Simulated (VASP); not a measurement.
# W: electron bands

Tungsten (W) in the cubic space group Pm3̄n, a = 5.014 Å. The plot shows bands taken from an r²SCAN calculation by VASP (6 × 6 × 6 k-points). Dots are the computed points. Zero is the Fermi level.

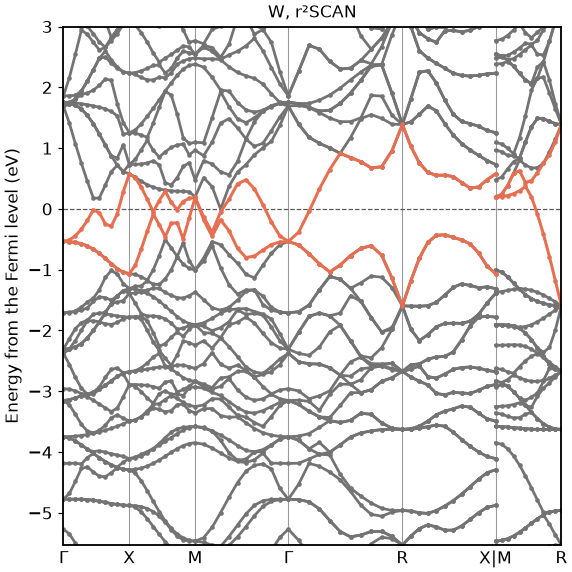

There is no gap: two bands pass through the Fermi level on the path. The lowest of them runs from −1.60 eV at R to 0.37 eV between M and R (about 45 % of the way from M). Another, higher up, runs from −0.54 eV at Γ to 1.39 eV at R. Spin–orbit coupling is left out; with W in the crystal it would split and shift some of these bands, gaps included. W normally takes another structure (Im3̄m).

The underlying crystal structure is not the ambient form of W, or its cell was measured under non-ambient conditions.

Cost of the run (VASP, SCF and bands, r2SCAN, W, 8 atoms, k-mesh 6×6×6, cutoff 400 eV): 2.5 min of wall time on 8 MPI ranks of Intel Xeon Platinum 8488C (Sapphire Rapids), shared host.
